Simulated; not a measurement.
# Bands by layer and vacuum level of bilayer T-CdCl2, part 2 of 3

Aim: the bands that angle-resolved photoemission would see on bilayer T-CdCl2, and the vacuum level.

DFT, PBEsol, plane-wave PAW, default files, scalar-relativistic (the session's first sound run).

So far, gap on the k-mesh (eV): step 2 (relaxing the atoms) 3.79.

## 3. Bands by layer

The main run: bands along the zone's path, each state's share in the top and middle regions, the DOS and the planar potential.

File input.yaml:

```yaml
crystal:
  lattice:
    - [3.7783254248, 0.0, 0.0]
    - [-1.8891627124, 3.2721258016, 0.0]
    - [0.0, 0.0, 23.73]
  atoms:
    - { symbol: Cl, position: [0.0, 0.0, 0.6806902062] }
    - { symbol: Cd, position: [0.3333333333, 0.6666666667, 0.61979454] }
    - { symbol: Cl, position: [0.6666666667, 0.3333333333, 0.5593843076] }
    - { symbol: Cl, position: [0.3333333333, 0.6666666667, 0.4406156924] }
    - { symbol: Cd, position: [0.6666666667, 0.3333333333, 0.38020546] }
    - { symbol: Cl, position: [0.0, 0.0, 0.3193097938] }
kpoints:
  mp_grid: { grid: [12, 12, 1] }
scf:
  occupations: { method: fermi_dirac, width: 0.02 }
  n_extra_bands: 9
hamiltonian:
  xc: pbesol
  pseudopotentials: { kind: paw }
output:
  forces: true
  write_potential: true
  volumetric_format: []
  efg: { contact_densities: true }
  dos:
    projected: true
    de: 0.05
    e_range: [-30, 12]
    method: { smearing: { sigma: 0.12, scheme: gaussian } }
  eigenstates:
    kpoints:
      - [0.33333333, 0.33333333, 0.0]
      - [0.31666667, 0.31666667, 0.0]
      - [0.3, 0.3, 0.0]
      - [0.28333333, 0.28333333, 0.0]
      - [0.26666667, 0.26666667, 0.0]
      - [0.25, 0.25, 0.0]
      # [... 40 more points ...]
      - [0.36666667, 0.26666667, 0.0]
      - [0.35, 0.3, 0.0]
    e_range: [-8.0, 6.0]
    unfold:
      supercell_matrix: [[1, 0, 0], [0, 1, 0], [0, 0, 1]]
      layers:
        axis: 3
        edges: [0.150747, 0.410411, 0.410511, 0.589489, 0.589589, 0.849252]
```

Started as:

```
$ dft run input.yaml --threads 4 --pin off --max-ram 12288MiB --backend cpu --events-out ev --progress --plain --runs-dir out
```

Numbers of over 12 decimals in the logs are rounded to 6 here.

Output:

```text
[...]
Cd: output.efg is read without spin–orbit coupling, which moves field gradients at and beside such atoms by some per cent and up to a factor of two; PAW files take it under magnetization.noncollinear and magnetization.spin_orbit
[...]
Crystal: 6 atoms, lattice volume = 293.378 Å³
Basis set: ecut = 420 eV, 5719 PW (Γ), exchange–correlation on 54×54×320 points (8 copies of the dense FFT grid, shifted against one another)
Bands: 43, of which v1, the nominal top of the filled ones, is band 34 counted from 1 (33 counted from 0)
Symmetry: 12 space group operations
[...]
k-points: 19 of 144
[...]
SCF iter   1: F=—  HF=-20617.857413 eV  |F-HF|=—  |Δ(HF+E_count)|=         —  Δρ=3.53e-3  dr2=4.35e-2  ethr=1.77e-3  ⟨swp⟩=12.8  Hψ=4430  notcnv=0  defer=3
[...]
SCF iter   7: F=-20617.843833 eV  HF=-20617.843833 eV  |F-HF|=4.99e-8  |Δ(HF+E_count)|=   7.71e-8  Δρ=3.90e-6  dr2=4.12e-8  ethr=1.47e-10  ⟨swp⟩=19.6  Hψ=6982  notcnv=0
SCF 1 converged in 7 iterations: F = -20617.843833 eV  dr2 = 4.12e-8
[...]
NSCF: frozen V_eff on 48 k-points
SCF converged after 7 iterations
Free energy (F): -20617.843833 eV
[...]
Internal energy: -20617.843833 eV  (E = F + TS)
E sigma→0 (E₀):  -20617.843833 eV
Fermi energy:    -0.011289 eV
[...]
--- Forces (eV/Å), atoms counted from 1 ---
  atom   1  Cl     0.00000000    -0.00000000     0.03984384
  atom   2  Cd     0.00000000    -0.00000000     0.05478167
  atom   3  Cl    -0.00000000     0.00000000     0.02153923
  atom   4  Cl    -0.00000000    -0.00000000    -0.02153923
  atom   5  Cd     0.00000000     0.00000000    -0.05478167
  atom   6  Cl     0.00000000     0.00000000    -0.03984384
  max |Σ_I F_I| component: 1.85e-17 eV/Å
--- PAW observables at the nuclei: V_zz in 10²¹ V/m², potentials from the cell's mean, atoms counted from 1 ---
  atom   1  Cl V_zz =    -2.767462   η = 0.0000   by run symmetry: allowed
            electrostatic potential = -1768.767810 V   contact ρ = 24019.212524 e/Å³
  atom   2  Cd V_zz =    +1.594838   η = 0.0000   by run symmetry: allowed
            electrostatic potential = -7695.946586 V   contact ρ = 1034341.239731 e/Å³
  atom   3  Cl V_zz =    -2.805346   η = 0.0000   by run symmetry: allowed
            electrostatic potential = -1768.726484 V   contact ρ = 24019.392642 e/Å³
  atom   4  Cl V_zz =    -2.805346   η = 0.0000   by run symmetry: allowed
            electrostatic potential = -1768.726484 V   contact ρ = 24019.392642 e/Å³
  atom   5  Cd V_zz =    +1.594838   η = 0.0000   by run symmetry: allowed
            electrostatic potential = -7695.946586 V   contact ρ = 1034341.239731 e/Å³
  atom   6  Cl V_zz =    -2.767462   η = 0.0000   by run symmetry: allowed
            electrostatic potential = -1768.767810 V   contact ρ = 24019.212524 e/Å³
--- Band table (eV; the first three rows and the last of 19) ---
  k-point 0: bands = [... 30 lower, -2.0021, -2.0021, -1.9313, -1.9313, 1.8558, 2.4780, 4.1537, 4.2160, ... 5 higher]
  k-point 1: bands = [... 30 lower, -2.1532, -2.0948, -2.0212, -1.9414, 2.0912, 2.6294, 4.4080, 4.4801, ... 5 higher]
  k-point 2: bands = [... 30 lower, -2.5167, -2.1698, -2.0608, -1.9598, 2.6153, 2.9467, 4.9383, 5.0880, ... 5 higher]
  k-point 18: bands = [... 30 lower, -2.4285, -2.3255, -2.3255, -2.2196, 3.5052, 3.5052, 6.1602, 6.4081, ... 5 higher]
```

Wall time 7.5 s (4 threads of Intel Xeon Platinum 8488C (Sapphire Rapids), shared host); peak memory 0.86 GiB; 28 s of CPU time.

The column dr2 measures how far the density is from self-consistency, as an energy; F and HF (Harris–Foulkes) agree once it is small.

Numbers from this step:

- free energy: -20617.8438 eV
- Fermi energy: -0.01129 eV
- zero of energy: valence-band maximum
- share of occupied states in no projected shell: 0.0074 of the occupied states in the window
- ionisation potential, upper face: 7.867 eV
- ionisation potential, lower face: 7.867 eV

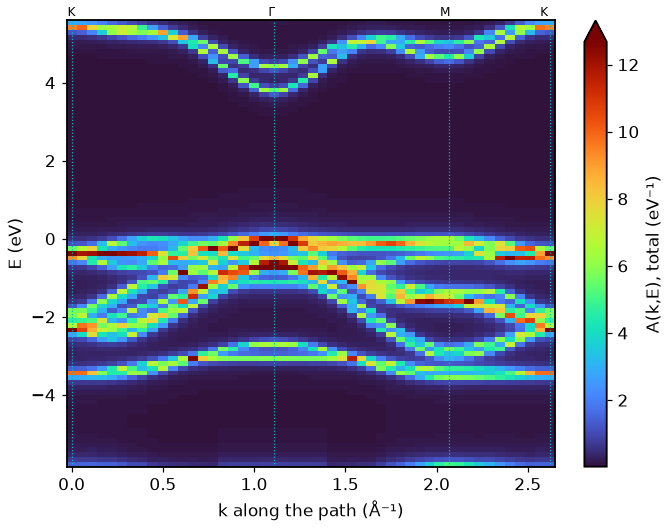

A(k,E), total over k along the path and E. Zero: valence-band maximum.

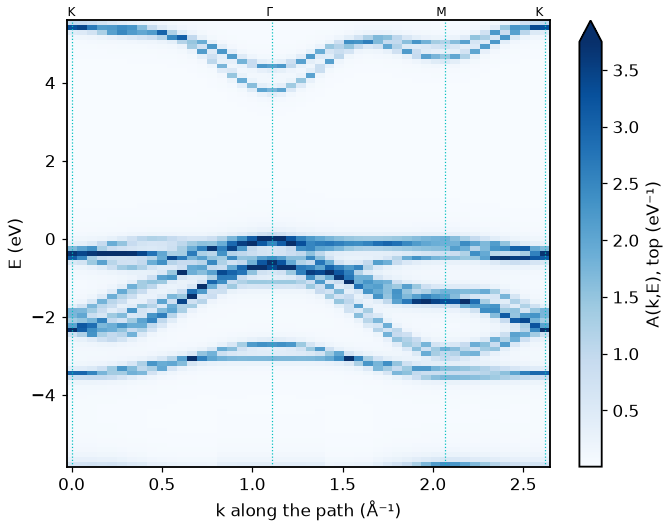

A(k,E), top over k along the path and E. Zero: valence-band maximum.

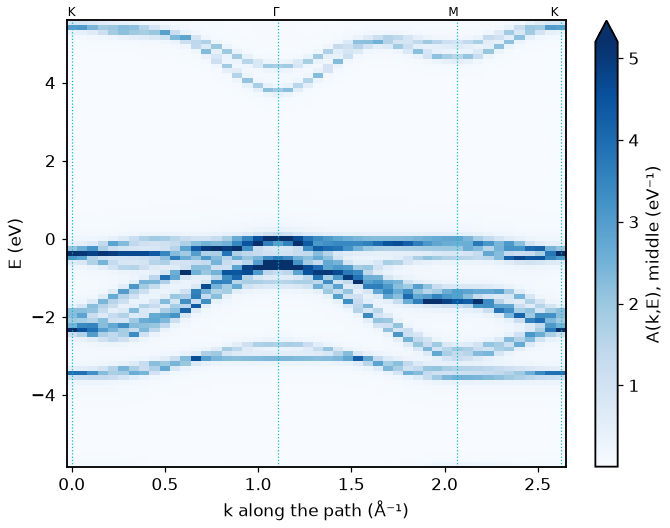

A(k,E), middle over k along the path and E. Zero: valence-band maximum.

Peaks of A(k,E) at the labelled points: for each region the eleven nearest the zero at most, each over 6 % of that point's highest, and the highest may be left out; weight and spread sum the levels within three half widths or 0.3 eV, so near peaks share levels. Peaks of the spectral function, the first 40 of 83 rows:

| point | weight on | E (eV) | A (1/eV) | weight near the peak | rms spread of levels (eV) |
| --- | --- | --- | --- | --- | --- |
| K | total | -3.48 | 12.47 | 2 | 0 |
| K | total | -2.3 | 16.09 | 4 | 0.079 |
| K | total | -2.16 | 8.351 | 6 | 0.187 |
| K | total | -1.9 | 13.17 | 3 | 0.114 |
| K | total | -0.48 | 9.368 | 4 | 0.074 |
| K | total | -0.4 | 15 | 4 | 0.074 |
| K | total | -0.3 | 9.258 | 4 | 0.074 |
| K | total | 5.44 | 12.68 | 2 | 0 |
| K | top | -3.48 | 3.741 | 0.599 | 0 |
| K | top | -2.3 | 5.312 | 1.21 | 0.074 |
| K | top | -2.16 | 2.408 | 1.821 | 0.186 |
| K | top | -1.9 | 4.019 | 0.886 | 0.112 |
| K | top | -0.48 | 3.058 | 1.217 | 0.078 |
| K | top | -0.4 | 4.199 | 1.217 | 0.078 |
| K | top | -0.3 | 2.84 | 1.217 | 0.078 |
| K | top | 5.44 | 4.387 | 0.692 | 0 |
| K | middle | -3.48 | 4.986 | 0.8 | 0 |
| K | middle | -2.32 | 5.495 | 1.578 | 0.086 |
| K | middle | -2.16 | 3.532 | 2.355 | 0.189 |
| K | middle | -1.9 | 5.123 | 1.228 | 0.117 |
| K | middle | -0.4 | 6.59 | 1.564 | 0.067 |
| K | middle | 5.44 | 3.895 | 0.615 | 0 |
| Γ | total | -3.06 | 6.51 | 1 | 0 |
| Γ | total | -2.7 | 6.484 | 1 | 0 |
| Γ | total | -1.14 | 6.562 | 1 | 0 |
| Γ | total | -0.72 | 16.32 | 5 | 0.088 |
| Γ | total | -0.64 | 16.66 | 5 | 0.088 |
| Γ | total | -0.48 | 8.4 | 5 | 0.088 |
| Γ | total | -0.06 | 17.66 | 4 | 0.035 |
| Γ | total | -0.02 | 17.49 | 4 | 0.035 |
| Γ | total | 3.78 | 6.298 | 1 | 0 |
| Γ | total | 4.4 | 6.217 | 1 | 0 |
| Γ | top | -3.06 | 1.916 | 0.293 | 0 |
| Γ | top | -2.7 | 2.368 | 0.367 | 0 |
| Γ | top | -1.14 | 2.143 | 0.331 | 0 |
| Γ | top | -0.72 | 3.85 | 1.283 | 0.088 |
| Γ | top | -0.64 | 4.462 | 1.283 | 0.088 |
| Γ | top | -0.48 | 2.346 | 1.283 | 0.088 |
| Γ | top | -0.06 | 5.569 | 1.221 | 0.035 |
| Γ | top | 3.78 | 2.042 | 0.324 | 0 |

The DOS has structure finer than the step of the table below, so its rows give means over 1 eV, whole bins alone (the curve runs from -15.7 to 8.55 eV). Peaks (eV: height): total -13.2: 22.1, -6.1: 38.7, -0.2: 14.1, 5.1: 6.75; Cl 3p -6.4: 2.08, -3.4: 4.65, -1.6: 8.23, -0.2: 13.1; Cd 4d -6.1: 37.2; Cd 5s -13.6: 0.517, -3.4: 1.90, 5.1: 4.04; Cl 3s -13.2: 21.2.

* holds the states left over by the projection beside any projected weight of its own. Table of DOS by E, zero at the valence-band maximum; means over each step; values in states/eV/cell:

| E (eV) | total | Cl 3p | Cd 4d | Cd 5s | Cl 3s | Cd 5p* |
| --- | --- | --- | --- | --- | --- | --- |
| -15 | 0 | 0 | 0 | 0 | 0 | 0 |
| -14 | 1.14 | 0.00843 | 0.00349 | 0.160 | 0.968 | 2.8e-4 |
| -13 | 6.86 | 0.0331 | 0.157 | 0.138 | 6.52 | 0.00198 |
| -12 | 0 | 0 | 0 | 0 | 0 | 0 |
| -11 | 0 | 0 | 0 | 0 | 0 | 0 |
| -10 | 0 | 0 | 0 | 0 | 0 | 0 |
| -9 | 0 | 0 | 0 | 0 | 0 | 0 |
| -8 | 0 | 0 | 0 | 0 | 0 | 0 |
| -7 | 1.49 | 0.116 | 1.37 | 0.00163 | 0.00491 | 0.00283 |
| -6 | 18.5 | 0.814 | 17.5 | 0.0335 | 0.150 | 0.0222 |
| -5 | 7.9e-5 | 0 | 7.5e-5 | 0 | 0 | 0 |
| -4 | 0.654 | 0.432 | 0.0347 | 0.175 | 0.00981 | 0.00307 |
| -3 | 4.77 | 3.55 | 0.184 | 0.817 | 0.150 | 0.0681 |
| -2 | 5.36 | 5.03 | 0.137 | 0.0180 | 0.0168 | 0.159 |
| -1 | 6.69 | 6.37 | 0.179 | 0.0123 | 0.0130 | 0.113 |
| 0 | 6.53 | 6.06 | 0.430 | 0.00257 | 0.00347 | 0.0320 |
| 1 | 0 | 0 | 0 | 0 | 0 | 0 |
| 2 | 0 | 0 | 0 | 0 | 0 | 0 |
| 3 | 4.7e-5 | 0 | 0 | 3.0e-5 | 0 | 0 |
| 4 | 0.236 | 0.0602 | 2.0e-4 | 0.145 | 0.0264 | 0.00454 |
| 5 | 3.65 | 1.07 | 0.00201 | 2.19 | 0.118 | 0.273 |
| 6 | 0.289 | 0.0358 | 5.9e-5 | 0.0704 | 0.00123 | 0.182 |
| 7 | 2.37 | 0.0446 | 3.6e-4 | 0.0327 | 0.00580 | 2.29 |
| 8 | 3.45 | 0.0637 | 6.4e-4 | 0.0221 | 0.00351 | 3.36 |

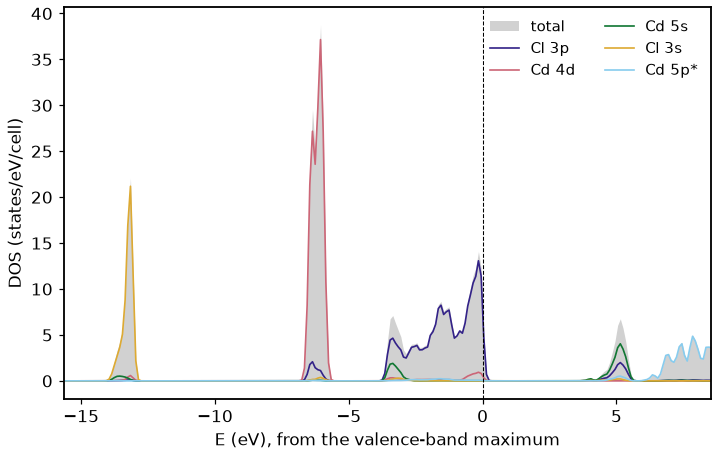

DOS, plotted against E.

Sums over each group's atoms; a table of it gives point samples, which can step over narrow peaks. The DOS of the group by E, zero at the valence-band maximum; 7 of 10 lines; values in states/eV:

| E (eV) | other layers: Cl 3p | layer 2: Cd 4d | other layers: Cd 4d | layer 1: Cl 3p | layer 3: Cl 3p | layer 2: Cd 5s | other layers: Cd 5s |
| --- | --- | --- | --- | --- | --- | --- | --- |
| -14 | 3.7e-4 | 5.8e-5 | 5.8e-5 | 2.4e-4 | 1.3e-4 | 0.0147 | 0.0147 |
| -12 | 0 | 0 | 0 | 0 | 0 | 0 | 0 |
| -10 | 0 | 0 | 0 | 0 | 0 | 0 | 0 |
| -8 | 0 | 0 | 0 | 0 | 0 | 0 | 0 |
| -6 | 0.422 | 15.7 | 15.7 | 0.210 | 0.212 | 0.0217 | 0.0217 |
| -4 | 4.9e-4 | 4.8e-5 | 4.8e-5 | 1.9e-4 | 3.0e-4 | 2.0e-4 | 2.0e-4 |
| -2 | 2.17 | 0.0713 | 0.0713 | 1.05 | 1.12 | 0.00947 | 0.00947 |
| 0 | 3.94 | 0.280 | 0.280 | 1.80 | 2.13 | 6.3e-4 | 6.3e-4 |
| 2 | 0 | 0 | 0 | 0 | 0 | 0 | 0 |
| 4 | 0.0364 | 1.3e-4 | 1.3e-4 | 0.0216 | 0.0148 | 0.0964 | 0.0964 |
| 6 | 4.9e-5 | 0 | 0 | 8.8e-6 | 4.0e-5 | 5.8e-5 | 5.8e-5 |
| 8 | 0.0401 | 3.3e-4 | 3.3e-4 | 0.0222 | 0.0179 | 0.0102 | 0.0102 |

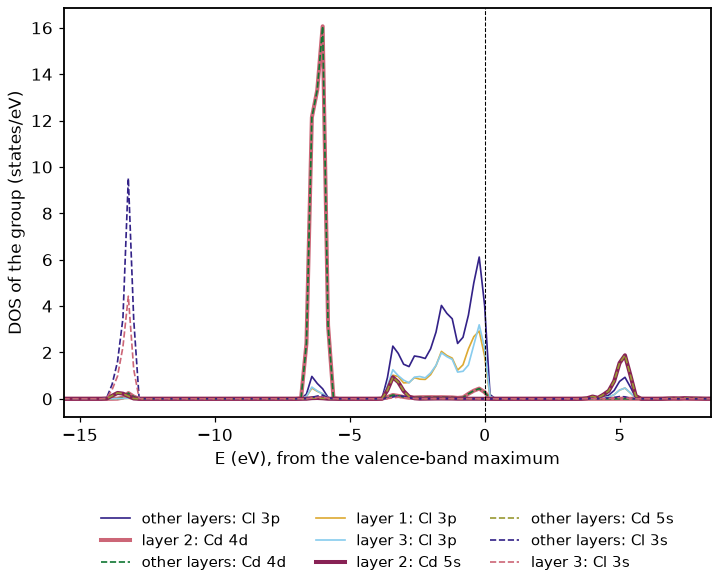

DOS of the group, plotted against E.

This run's widths, added to any smearing of the DOS itself: Gaussian 0.3 eV, Lorentzian 0.05 eV. Intensity against binding energy, zero at the valence-band maximum; values in % of the maximum within 13 eV:

| binding energy (eV) | 21.2 eV | 40.8 eV | 1486.7 eV | 8047.8 eV | 9251.7 eV |
| --- | --- | --- | --- | --- | --- |
| 0 | 63.9 | 3.15 | 5.54 | 4.77 | 4.79 |
| 2 | 42.2 | 1.46 | 3.06 | 2.87 | 2.96 |
| 4 | 1.09 | 0.172 | 0.236 | 0.427 | 0.484 |
| 6 | 52.8 | 86.7 | 86.6 | 86.7 | 86.7 |
| 8 | 0.157 | 0.180 | 0.185 | 0.200 | 0.204 |
| 10 | 0.0479 | 0.0426 | 0.0526 | 0.0912 | 0.0995 |
| 12 | - | 0.0424 | 0.109 | 0.384 | 0.442 |
| 14 | - | 0.219 | 1.03 | 4.54 | 5.31 |

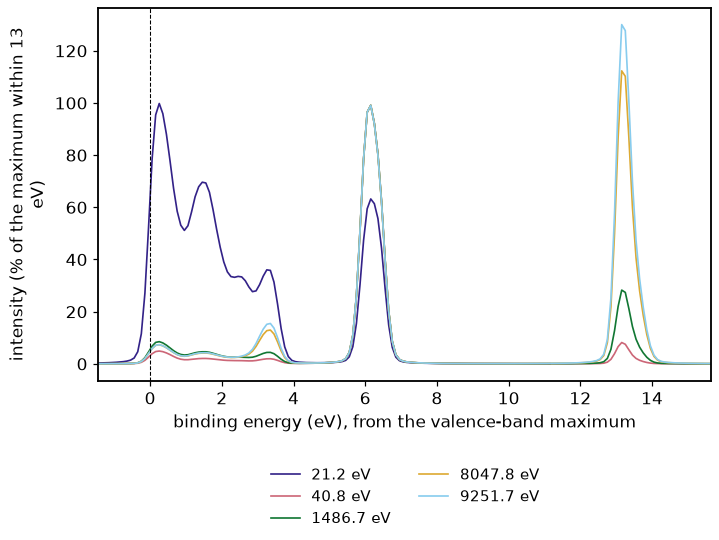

Intensity against binding energy.

Maxima picked by a test of local sharpness, so broad peaks and shoulders can be missing; peaks within 0.45 eV of a curve's cut are left out. Valence peaks, by row:

| photon energy (eV) | binding energy (eV) | height (% of the maximum within 13 eV) | main shell | its share (%) |
| --- | --- | --- | --- | --- |
| 21.2 | 6.18 | 63.26 | Cd 4d | 81.64 |
| 21.2 | 3.28 | 36.39 | Cl 3p | 98.38 |
| 21.2 | 2.48 | 33.59 | Cl 3p | 99.05 |
| 21.2 | 1.48 | 69.84 | Cl 3p | 99.48 |
| 21.2 | 0.23 | 100 | Cl 3p | 98.51 |
| 40.8 | 13.18 | 8.289 | Cl 3s | 84.76 |
| 40.8 | 6.13 | 100 | Cd 4d | 99.64 |
| 40.8 | 0.23 | 4.921 | Cd 4d | 56.32 |
| 1487 | 13.18 | 29 | Cl 3s | 95.22 |
| 1487 | 6.13 | 100 | Cd 4d | 98.82 |
| 1487 | 3.33 | 4.444 | Cl 3p | 47.76 |
| 1487 | 1.53 | 4.634 | Cl 3p | 86.88 |
| 1487 | 0.23 | 8.546 | Cl 3p | 67.5 |
| 8048 | 13.18 | 115.5 | Cl 3s | 97.91 |
| 8048 | 6.13 | 100 | Cd 4d | 97.02 |
| 8048 | 3.33 | 13.1 | Cd 5s | 66.88 |
| 8048 | 1.53 | 4.162 | Cl 3p | 75.43 |
| 8048 | 0.23 | 7.359 | Cl 3p | 61.34 |
| 9252 | 13.18 | 133.8 | Cl 3s | 97.98 |
| 9252 | 6.13 | 100 | Cd 4d | 96.58 |
| 9252 | 3.33 | 15.64 | Cd 5s | 70.55 |
| 9252 | 1.53 | 4.277 | Cl 3p | 73.9 |
| 9252 | 0.23 | 7.404 | Cl 3p | 61.39 |

The planar mean, electrostatic potential oscillates, so the rows of the table below give means over windows of 2.5 Å about each position, cut where the curve ends. Its maxima inside the range that stand out by 2 % of the span (Å: eV): 8.3: -1.39, 9.6: -1.56, 11.9: 7.23, 14.1: -1.56, 15.4: -1.39. Its minima: 7.7: -3.18, 9.0: -3.34, 10.4: -3.27, 13.3: -3.27, 14.7: -3.34, 16.0: -3.18.

From the valence-band maximum. The planar mean, electrostatic potential by z; means over each step:

| z (Å) | planar mean, electrostatic potential (eV) |
| --- | --- |
| 0.0 | 7.87 |
| 2.5 | 7.87 |
| 5.0 | 7.82 |
| 7.5 | 0.520 |
| 10.0 | -1.63 |
| 12.5 | 2.82 |
| 15.0 | -2.36 |
| 17.5 | 5.61 |
| 20.0 | 7.87 |
| 22.5 | 7.87 |

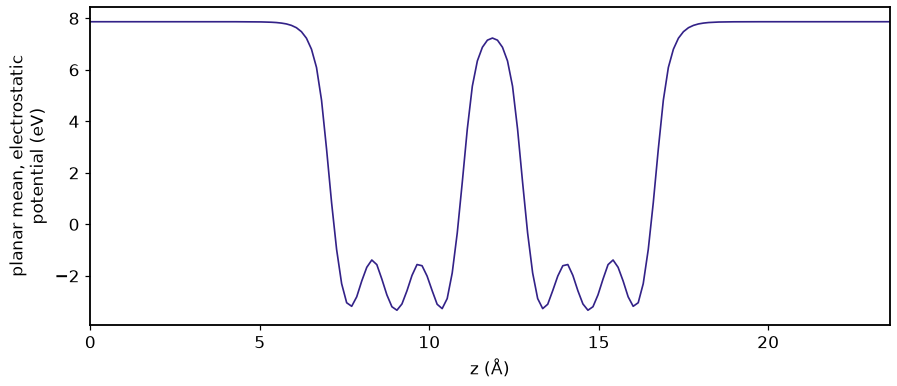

Planar mean, electrostatic potential, plotted against z.

The intensity has structure finer than the step of the table below, so its rows give means over 2 eV, whole bins alone (the curve runs from -15.7 to 1.45 eV). Peaks (eV: height): Cl K-beta -0.4: 99.9; Cl K-beta, E along x -0.4: 90.7; Cl K-beta, E along y -0.4: 90.7; Cl K-beta, E along z -0.4: 118; Cl L2,3 -13.2: 97.4.

Shapes are the site's partial DOS without matrix elements, which overweights lines from ligand s bands. Intensity against emission energy less the core level's binding energy, zero at the valence-band maximum; means over each step; values in % of the unpolarised maximum:

| emission energy less the core level's binding energy (eV) | Cl K-beta | Cl K-beta, E along x | Cl K-beta, E along y | Cl K-beta, E along z | Cl L2,3 |
| --- | --- | --- | --- | --- | --- |
| -14 | 0.445 | 0.317 | 0.317 | 0.700 | 25.1 |
| -12 | 0.432 | 0.385 | 0.385 | 0.525 | 4.94 |
| -10 | 0.598 | 0.608 | 0.608 | 0.579 | 0.0910 |
| -8 | 1.61 | 1.72 | 1.72 | 1.40 | 0.0406 |
| -6 | 7.58 | 7.99 | 7.99 | 6.75 | 0.630 |
| -4 | 20.1 | 21.0 | 21.0 | 18.2 | 0.460 |
| -2 | 68.6 | 71.0 | 71.0 | 63.8 | 0.307 |
| 0 | 61.7 | 57.3 | 57.3 | 70.5 | 0.0407 |

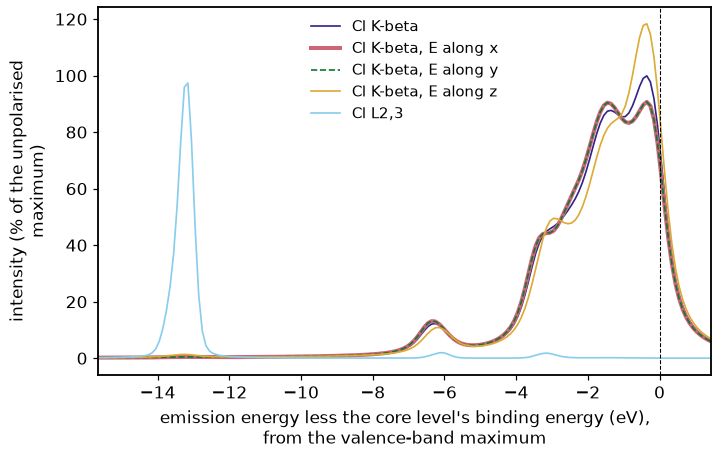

Intensity, plotted against emission energy less the core level's binding energy.

(Part 2 of 3 ends here.)

[Logs are printed without paths, hosts, clocks, repeated set-up lines and the standing remarks that a program may print on its own settings, such as how far it seeks lower states.]

[Hosts, paths, dates, database ids (printed as entryN), source tags and the programs' standing remarks are cut or masked in the printed files.]

[Maps of the electrostatic potential energy from the program leave out the sawtooth potential of an applied field or a dipole correction, so their vacuum need not be flat; work functions include it.]
